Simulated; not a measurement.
# MoS2 sheet: optical absorption

Wanted: the polarisability per area and the absorbance of a MoS2 sheet.

Method: DFT, PBE, plane-wave PAW, default files, scalar-relativistic, independent-particle optical response without local fields.

## (1) The starting structure

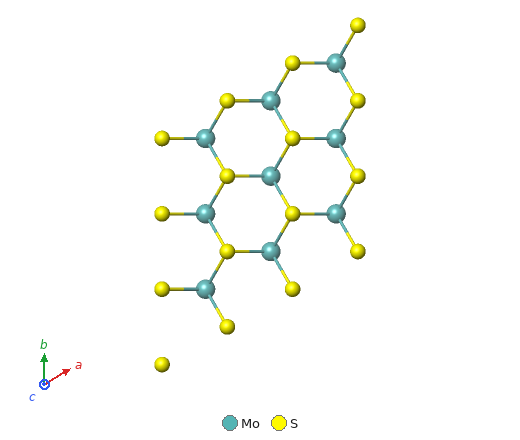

Start, viewed from above; molybdenum teal, sulfur yellow. 3×3×1 cells are drawn. Bonds to atoms that aren't drawn are left out. Some periodic images of atoms are drawn too.

The cell holds 3 atoms: 1 Mo and 2 S. Its edges and angles: a = 3.160 Å, b = 3.160 Å, c = 29.962 Å, α = 90.0°, β = 90.0°, γ = 60.0°. It derives from MoS2. One layer cut from layered MoS2. Vacuum lies along c. The height across the vacuum is the one that the program set for its solve, not the one typed.

## (2) Relaxation

Spectra hang on bond lengths, so the cell is first brought to its minimum.

This step: DFT, PBE, plane-wave PAW, default files, scalar-relativistic, relaxation.

The input, input.yaml:

```yaml
crystal:
  lattice:
    - [3.16, 0.0, 0.0]
    - [1.58, 2.73664028, 0.0]
    - [0.0, 0.0, 19.08115]
  atoms:
    - { symbol: Mo, position: [0.66666667, 0.66666667, 0.50016115] }
    - { symbol: S, position: [0.0, 0.0, 0.41926194] }
    - { symbol: S, position: [0.0, 0.0, 0.58073806] }
  periodic: [true, true, false]
kpoints:
  mp_grid: { grid: [8, 8, 1] }
scf:
  occupations: { method: fermi_dirac, width: 0.05 }
hamiltonian:
  xc: pbe
  pseudopotentials: { kind: paw }
output:
  forces: true
  stress: true
relax:
  f_tol: 0.02
  max_steps: 50
  cell: {}
```

Started as:

```sh
$ dft run input.yaml --threads 4 --pin off --max-ram 8192MiB --backend cpu --events-out ev --progress --plain --runs-dir out
```

Numbers of over 12 decimals in the logs are rounded to 6 here.

What it wrote:

```text
Warning: crystal.periodic: the lattice vector that does not repeat stood 0.000° off the slab's normal, 19.081 Å along it as the deck builds it. The run solves the slab on a vector along the normal, 29.962 Å long, with every atom where it was (on the deck's vector they left 16.00 Å outside them, and the widest stretch free of ions among them is 1.54 Å). A fractional position that the run reports is one of the run's ce [...]
crystal.periodic: the lattice vector that does not repeat stood 0.000° off the slab's normal, 19.081 Å along it as the deck builds it. The run solves the slab on a vector along the normal, 29.962 Å long, with every atom where it was (on the deck's vector they left 16.00 Å outside them, and the widest stretch free of ions among them is 1.54 Å). A fractional position that the run reports is one of the run's cell, which [...]
Engine: dft, x86_64-unknown-linux-gnu
Pseudopotentials: kind: paw
Pseudopotential: Mo, paw, valence charge 14, recommended cutoff 420 eV (normal), Mo.paw
Pseudopotential: S, paw, valence charge 6, recommended cutoff 420 eV (normal), S.paw
Functional definition: PBE
  parameter kappa = 0.804
  parameter beta = 0.066725
  exchange = pbe_x(kappa = kappa, mu = beta*pi^2/3)
  correlation = pbe_c(beta = beta)
Crystal: 3 atoms, lattice volume = 259.107 Å³
Basis set: ecut = 420 eV, 4997 PW (Γ), exchange–correlation on 48×48×432 points (8 copies of the dense FFT grid, shifted against one another)
Bands: 17, of which v1, the nominal top of the filled ones, is band 13 counted from 1 (12 counted from 0)
Symmetry: 6 space group operations
Space group: P3m1 (ITA 156), of the structure as read, at distance tolerance 6.4e-5 Å
k-points: 10 of 64 (time reversal used)
Non-local potential: Mo, projectors of the file, l = 0: 3, l = 1: 2, l = 2: 2, l = 3: 1
Non-local potential: S, projectors of the file, l = 0: 2, l = 1: 2, l = 2: 2
PAW form: soft (Blöchl's): semilocal exchange-correlation on the pseudo side does not see the compensation charge
PAW one-centre angular grid: Mo, 590 points (default); XC on 64 Gauss nodes
PAW one-centre angular grid: S, 110 points (default); XC on 64 Gauss nodes
Initial density: superposition of atomic densities (neutral atoms: chi_scale 0, normalization atom), corrected by the library's trained network
Initial wavefunctions: pseudopotential atomic-orbital guess
Functional: x = pbe(κ = 0.804, μ = 0.219515), c = pbe(β = 0.066725)
SCF iter   1: F=—  HF=-6762.783549 eV  |F-HF|=—  |Δ(HF+E_count)|=         —  Δρ=2.57e-3  dr2=7.86e-3  ethr=1.77e-3  ⟨swp⟩=14.5  Hψ=1714  notcnv=0
preconditioner: auto → none  [insulator: Δε(μ)=1.825 eV  Ē_g=8.194 eV  σ=0.050 eV  W_gap=1.00  n_scr=16 (ndim 8)  ℏωp=9.8 eV  f_vac=0.766  D(μ)=0.00/eV (n_scr^D=0)  ε∞_Penn≈2.4]
SCF iter   2: F=—  HF=-6762.792382 eV  |F-HF|=—  |Δ(HF+E_count)|=   8.83e-3  Δρ=2.05e-3  dr2=2.17e-2  ethr=3.02e-5  ⟨swp⟩=3.6  Hψ=551  notcnv=0
SCF iter   3: F=—  HF=-6762.791212 eV  |F-HF|=—  |Δ(HF+E_count)|=   1.17e-3  Δρ=1.24e-3  dr2=5.07e-3  ethr=3.02e-5  ⟨swp⟩=3.0  Hψ=366  notcnv=0
SCF iter   4: F=—  HF=-6762.792476 eV  |F-HF|=—  |Δ(HF+E_count)|=   1.26e-3  Δρ=4.94e-4  dr2=2.69e-3  ethr=1.95e-5  ⟨swp⟩=2.5  Hψ=235  notcnv=0
SCF iter   5: F=—  HF=-6762.792414 eV  |F-HF|=—  |Δ(HF+E_count)|=   6.23e-5  Δρ=1.33e-4  dr2=2.82e-5  ethr=1.03e-5  ⟨swp⟩=2.5  Hψ=232  notcnv=0
SCF iter   6: F=—  HF=-6762.792441 eV  |F-HF|=—  |Δ(HF+E_count)|=   2.73e-5  Δρ=5.65e-5  dr2=4.93e-6  ethr=1.08e-7  ⟨swp⟩=4.2  Hψ=431  notcnv=0
SCF iter   7: F=—  HF=-6762.792444 eV  |F-HF|=—  |Δ(HF+E_count)|=   2.50e-6  Δρ=1.04e-5  dr2=3.87e-7  ethr=1.90e-8  ⟨swp⟩=3.4  Hψ=351  notcnv=0
SCF iter   8: F=-6762.792444 eV  HF=-6762.792444 eV  |F-HF|=1.50e-7  |Δ(HF+E_count)|=   2.55e-7  Δρ=3.47e-6  dr2=1.60e-8  ethr=3.85e-10  ⟨swp⟩=7.8  Hψ=889  notcnv=0
SCF 1 converged in 8 iterations: F = -6762.792444 eV  dr2 = 1.60e-8
  greatest PAW one-centre occupation: 0.998 electrons in one spin orbital (limit 2), on the Mo atom at site 0 (counted from 0), in its partial waves of l = 0
relax step   1: F+E_penalty+E_count = -6762.79244425 eV  Δ(F+E_penalty+E_count) = +0.000e0 eV  max|allowed force component| = 6.409e-1 eV/Å  Δτ_max = 0.0000 Å  P = +2.498 N/m  Ω = 259.107 Å³  fix = [c, alpha, beta]  reactions: c +0.000 N/m  (8 SCF iters, dr2 threshold 1.00e-7 eV, accepted)
Crystal: 3 atoms, lattice volume = 261.956 Å³
Basis set: ecut = 420 eV, 5129 PW (Γ), exchange–correlation on 48×48×432 points (8 copies of the dense FFT grid, shifted against one another)
Initial density: handed on by an earlier stage of this run
Initial wavefunctions: those handed on with the density
iter 1 solved again at ethr=4.34e-5 eV; its pass at ethr=3.10e-3 eV (dr2=1.13e-2 eV) is discarded
SCF iter   1: F=—  HF=-6762.815723 eV  |F-HF|=—  |Δ(HF+E_count)|=         —  Δρ=1.42e-3  dr2=1.08e-2  ethr=4.34e-5  ⟨swp⟩=2.2  Hψ=1515  notcnv=0
preconditioner: auto → none  [insulator: Δε(μ)=1.957 eV  Ē_g=8.021 eV  σ=0.050 eV  W_gap=1.00  n_scr=16 (ndim 8)  ℏωp=9.7 eV  f_vac=0.765  D(μ)=0.00/eV (n_scr^D=0)  ε∞_Penn≈2.5]
SCF iter   2: F=—  HF=-6762.820815 eV  |F-HF|=—  |Δ(HF+E_count)|=   5.09e-3  Δρ=2.39e-3  dr2=5.04e-2  ethr=4.14e-5  ⟨swp⟩=3.0  Hψ=399  notcnv=0  recentre
SCF iter   3: F=—  HF=-6762.814246 eV  |F-HF|=—  |Δ(HF+E_count)|=   6.57e-3  Δρ=7.22e-4  dr2=2.00e-3  ethr=4.14e-5  ⟨swp⟩=3.2  Hψ=382  notcnv=0
SCF iter   4: F=—  HF=-6762.814544 eV  |F-HF|=—  |Δ(HF+E_count)|=   2.99e-4  Δρ=4.80e-4  dr2=6.34e-3  ethr=7.69e-6  ⟨swp⟩=2.7  Hψ=348  notcnv=0  recentre
SCF iter   5: F=—  HF=-6762.813992 eV  |F-HF|=—  |Δ(HF+E_count)|=   5.52e-4  Δρ=2.09e-4  dr2=6.90e-5  ethr=7.69e-6  ⟨swp⟩=2.5  Hψ=224  notcnv=0
SCF iter   6: F=—  HF=-6762.813976 eV  |F-HF|=—  |Δ(HF+E_count)|=   1.60e-5  Δρ=7.83e-5  dr2=8.56e-6  ethr=2.65e-7  ⟨swp⟩=3.8  Hψ=388  notcnv=0
SCF iter   7: F=—  HF=-6762.813977 eV  |F-HF|=—  |Δ(HF+E_count)|=   7.32e-7  Δρ=3.11e-5  dr2=1.29e-6  ethr=3.29e-8  ⟨swp⟩=2.5  Hψ=286  notcnv=0
SCF iter   8: F=-6762.813977 eV  HF=-6762.813977 eV  |F-HF|=7.07e-8  |Δ(HF+E_count)|=   1.03e-7  Δρ=6.37e-6  dr2=1.07e-7  ethr=1.15e-9  ⟨swp⟩=7.5  Hψ=860  notcnv=0
SCF 2 converged in 8 iterations: F = -6762.813977 eV  dr2 = 1.07e-7
relax step   2: F+E_penalty+E_count = -6762.81397713 eV  Δ(F+E_penalty+E_count) = -2.153e-2 eV  max|allowed force component| = 1.581e-1 eV/Å  Δτ_max = 0.0340 Å  P = +0.086 N/m  Ω = 261.956 Å³  energy of the carried Pulay correction = -6.585e-5 eV  fix = [c, alpha, beta]  reactions: c +0.000 N/m  (8 SCF iters, dr2 threshold 3.00e-7 eV, accepted)
Crystal: 3 atoms, lattice volume = 263.815 Å³
Basis set: ecut = 420 eV, 5225 PW (Γ), exchange–correlation on 48×48×432 points (8 copies of the dense FFT grid, shifted against one another)
iter 1 solved again at ethr=2.35e-6 eV; its pass at ethr=3.10e-3 eV (dr2=6.12e-4 eV) is discarded
SCF iter   1: F=—  HF=-6762.815714 eV  |F-HF|=—  |Δ(HF+E_count)|=         —  Δρ=4.77e-4  dr2=5.77e-4  ethr=2.35e-6  ⟨swp⟩=4.7  Hψ=1686  notcnv=0
preconditioner: auto → none  [insulator: Δε(μ)=1.806 eV  Ē_g=8.008 eV  σ=0.050 eV  W_gap=1.00  n_scr=16 (ndim 8)  ℏωp=9.7 eV  f_vac=0.767  D(μ)=0.00/eV (n_scr^D=0)  ε∞_Penn≈2.5]
SCF iter   2: F=—  HF=-6762.815617 eV  |F-HF|=—  |Δ(HF+E_count)|=   9.66e-5  Δρ=2.77e-4  dr2=3.45e-4  ethr=2.22e-6  ⟨swp⟩=3.1  Hψ=339  notcnv=0
SCF iter   3: F=—  HF=-6762.815648 eV  |F-HF|=—  |Δ(HF+E_count)|=   3.09e-5  Δρ=2.85e-4  dr2=6.02e-4  ethr=1.33e-6  ⟨swp⟩=2.8  Hψ=306  notcnv=0
SCF iter   4: F=—  HF=-6762.815569 eV  |F-HF|=—  |Δ(HF+E_count)|=   7.93e-5  Δρ=8.07e-5  dr2=1.70e-5  ethr=1.33e-6  ⟨swp⟩=3.0  Hψ=269  notcnv=0
SCF iter   5: F=—  HF=-6762.815568 eV  |F-HF|=—  |Δ(HF+E_count)|=   3.88e-7  Δρ=7.03e-5  dr2=1.41e-4  ethr=6.54e-8  ⟨swp⟩=3.8  Hψ=394  notcnv=0
SCF iter   6: F=—  HF=-6762.815556 eV  |F-HF|=—  |Δ(HF+E_count)|=   1.24e-5  Δρ=1.40e-5  dr2=3.48e-7  ethr=6.54e-8  ⟨swp⟩=2.4  Hψ=242  notcnv=0
SCF iter   7: F=-6762.815556 eV  HF=-6762.815556 eV  |F-HF|=1.06e-7  |Δ(HF+E_count)|=   7.76e-8  Δρ=5.50e-6  dr2=1.19e-7  ethr=1.15e-9  ⟨swp⟩=7.7  Hψ=859  notcnv=0
SCF 3 converged in 7 iterations: F = -6762.815556 eV  dr2 = 1.19e-7
relax step   3: F+E_penalty+E_count = -6762.81555598 eV  Δ(F+E_penalty+E_count) = -1.579e-3 eV  max|allowed force component| = 1.363e-2 eV/Å  Δτ_max = 0.0127 Å  P = -0.179 N/m  Ω = 263.815 Å³  energy of the carried Pulay correction = -1.084e-4 eV  fix = [c, alpha, beta]  reactions: c -0.000 N/m  (7 SCF iters, dr2 threshold 3.00e-7 eV, accepted)
[...]
relax step   4: F+E_penalty+E_count = -6762.81571274 eV  Δ(F+E_penalty+E_count) = -1.568e-4 eV  max|allowed force component| = 1.048e-3 eV/Å  Δτ_max = 0.0020 Å  P = -0.005 N/m  Ω = 263.181 Å³  energy of the carried Pulay correction = -9.396e-5 eV  fix = [c, alpha, beta]  reactions: c -0.000 N/m  (7 SCF iters, dr2 threshold 4.70e-8 eV, accepted)
Initial wavefunctions: pseudopotential atomic-orbital guess (no wavefunctions were taken with the density)
iter 1 solved again at ethr=1.49e-7 eV; its pass at ethr=3.10e-3 eV (dr2=3.87e-5 eV) is discarded
SCF iter   1: F=—  HF=-6762.815524 eV  |F-HF|=—  |Δ(HF+E_count)|=         —  Δρ=3.14e-5  dr2=1.26e-7  ethr=1.49e-7  ⟨swp⟩=6.6  Hψ=2584  notcnv=0
preconditioner: auto → none  [insulator: Δε(μ)=1.835 eV  Ē_g=8.020 eV  σ=0.050 eV  W_gap=1.00  n_scr=16 (ndim 8)  ℏωp=9.7 eV  f_vac=0.766  D(μ)=0.00/eV (n_scr^D=0)  ε∞_Penn≈2.5]
SCF iter   2: F=—  HF=-6762.815694 eV  |F-HF|=—  |Δ(HF+E_count)|=   1.70e-4  Δρ=1.62e-5  dr2=5.43e-7  ethr=4.84e-10  ⟨swp⟩=4.5  Hψ=471  notcnv=0
SCF iter   3: F=—  HF=-6762.815727 eV  |F-HF|=—  |Δ(HF+E_count)|=   3.28e-5  Δρ=1.33e-5  dr2=1.00e-6  ethr=4.84e-10  ⟨swp⟩=3.9  Hψ=348  notcnv=0
SCF iter   4: F=—  HF=-6762.815796 eV  |F-HF|=—  |Δ(HF+E_count)|=   6.94e-5  Δρ=3.43e-6  dr2=4.49e-8  ethr=4.84e-10  ⟨swp⟩=3.3  Hψ=283  notcnv=0
SCF iter   5: F=—  HF=-6762.815803 eV  |F-HF|=—  |Δ(HF+E_count)|=   6.58e-6  Δρ=1.26e-6  dr2=9.36e-10  ethr=1.73e-10  ⟨swp⟩=2.9  Hψ=271  notcnv=0
SCF iter   6: F=—  HF=-6762.815805 eV  |F-HF|=—  |Δ(HF+E_count)|=   2.29e-6  Δρ=5.22e-7  dr2=3.57e-10  ethr=3.60e-12  ⟨swp⟩=3.8  Hψ=406  notcnv=0
SCF iter   7: F=—  HF=-6762.815806 eV  |F-HF|=—  |Δ(HF+E_count)|=   4.96e-7  Δρ=2.00e-7  dr2=4.96e-11  ethr=1.37e-12  ⟨swp⟩=3.0  Hψ=274  notcnv=0
SCF iter   8: F=-6762.815806 eV  HF=-6762.815806 eV  |F-HF|=3.80e-9  |Δ(HF+E_count)|=   1.63e-7  Δρ=3.36e-8  dr2=2.39e-12  ethr=1.00e-12  ⟨swp⟩=10.5  Hψ=1167  notcnv=0
SCF 5 converged in 8 iterations: F = -6762.815806 eV  dr2 = 2.39e-12
relax step   5: F+E_penalty+E_count = -6762.81580573 eV  Δ(F+E_penalty+E_count) = -9.299e-5 eV  max|allowed force component| = 1.091e-3 eV/Å  Δτ_max = 0.0000 Å  P = -0.006 N/m  Ω = 263.181 Å³  fix = [c, alpha, beta]  reactions: c -0.000 N/m  stress off target by 5.56e-3 N/m on what of the cell is left free  SCF on the basis re-selected at this cell (its energy is not comparable with the rows above)  (8 SCF iters)
basis re-selected at this cell: Δ(F+E_penalty+E_count) = -9.299e-5 eV, ΔP = -0.001 N/m vs the last step (what re-selecting the basis moved, of the pressure what is left beyond the Pulay correction that the steps carried, after the strain that the cell walked since its last selection, with what the two solves' SCF thresholds leave and, on support functions, any second-order correction that the steps lacked; it is no m [...]
SCF converged after 8 iterations
Free energy (F): -6762.815806 eV
Harris-Foulkes:  -6762.815806 eV  (|F-HF|=3.80e-9)
Internal energy: -6762.815806 eV  (E = F + TS)
E sigma→0 (E₀):  -6762.815806 eV
Fermi energy:    -5.056781 eV
--- Per-component energies (eV) ---
  E_band       = -576.065476
  E_kinetic    = 654.891391
  E_local      = -44008.341081  (includes V_loc(G=0)·N_el)
  E_nonlocal   = 199.060619
  E_hartree    = 21567.966416
  E_xc         = -378.033289
  E_vxc        = -404.341697  (∫ρ·V_xc dr)
  E_paw        = -4401.470335  (= ΣΔE_a)
  E_vpaw       = -153.267436  (= ΣTr[D̂ρ^β])
  E_aug_tail   = 0.000043  (compensation charges beyond the density's cutoff)
  E_ewald      = 19603.110431
  E_smearing   = -0.000000  (= −TS)
  E_closure    = -0.000000  (closes the sum)
  Σ components = -6762.815806   (vs F -6762.815806, Δ=0.00e0)
--- Forces (eV/Å), atoms counted from 1 ---
  atom   1  Mo    -0.00000000    -0.00000000     0.00048864
  atom   2  S      0.00000000    -0.00000000     0.00060294
  atom   3  S      0.00000000    -0.00000000    -0.00109113
  max |Σ_I F_I| component: 4.54e-7 eV/Å
--- 2D stress c σ (N/m, compression-positive) ---
       -0.005562       0.000000       0.000000
        0.000000      -0.005562       0.000000
        0.000000       0.000000      -0.000000
  P = ½ c Tr σ = -0.0056 N/m
--- Relaxed structure (4 steps of the walk, 4 accepted, 1 SCFs on fresh bases) ---
  F+E_penalty+E_count = -6762.81580573 eV   max|allowed force component| = 1.091e-3 eV/Å   (the final SCF, on the basis selected at the relaxed cell)
  cell:  # Å, volume = 263.1807 Å³
    - [3.184741, 1.8312009729304023e-18, 0]
    - [1.592370, 2.758067, 0]
    - [0, 0, 29.962300134276]
  atoms:
    - { symbol: Mo, position: [0.666667, 0.666667, 0.318453] }
    - { symbol: S, position: [-4.934324549294138e-17, -4.934324549294136e-17, 0.266297] }
    - { symbol: S, position: [-4.934324549294138e-17, -4.934324549294136e-17, 0.370610] }
```

It took 4.5 s on 4 threads of Intel Xeon Platinum 8488C (Sapphire Rapids), shared host; peak memory 0.64 GiB.

With the open boundary the program solves in a cell lengthened to 30.0 Å along the normal; volumes below are of that cell.

Relaxation path:

```
step  energy less that of the first step (eV)  largest force component (eV/Å)  volume (Å³)
   1                                   0.0000                          0.6409       259.11
   2                                  -0.0215                          0.1581       261.96
   3                                  -0.0231                          0.0136       263.81
   4                                  -0.0233                          0.0010       263.18
  5*                                  -0.0234                          0.0011       263.18
```

Relaxation steps marked * repeat the geometry before them on a plane-wave basis chosen anew for their cell, so energy and pressure can jump there.

The run keeps the 6 symmetry operations that it works with, so distortions that break them were not tested.

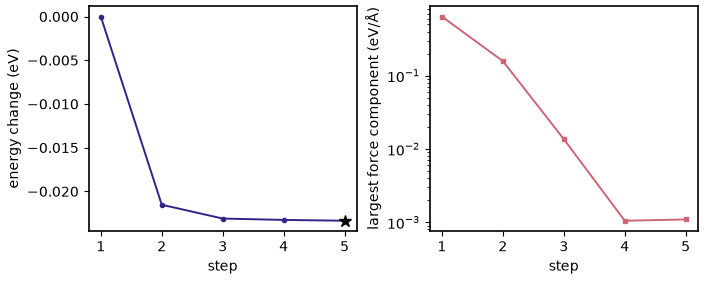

Energy and largest force along the relaxation. Stars mark steps on a basis chosen anew.

```
cell as run  before  after  change
      a (Å)   3.160  3.185  +0.8 %
      b (Å)   3.160  3.185  +0.8 %
```

The atoms that moved most (Å, along periodic axes as changes of fractional coordinates times the final cell, across vacuum about the mean position):

```
atom     dx     dy      dz  length
  S3  0.000  0.000   0.023   0.023
  S2  0.000  0.000  -0.021   0.021
```

Final coordinates:

```xyz
3
Lattice="3.1847 0.0000 0.0000 1.5924 2.7581 0.0000 0.0000 0.0000 29.9623" Properties=species:S:1:pos:R:3
Mo    3.1847    1.8387    9.5416
S     0.0000    0.0000    7.9789
S     0.0000    0.0000   11.1043
```

The relaxation ends with a largest force component of 0.0011 eV/Å.

(Continued in part 2 of 2.)

[Logs are printed without paths, hosts, clocks, repeated set-up lines and the standing remarks that a program may print on its own settings, such as how far it seeks lower states.]

[Hosts, paths, dates, database ids (printed as entryN), source tags and the programs' standing remarks are cut or masked in the printed files.]
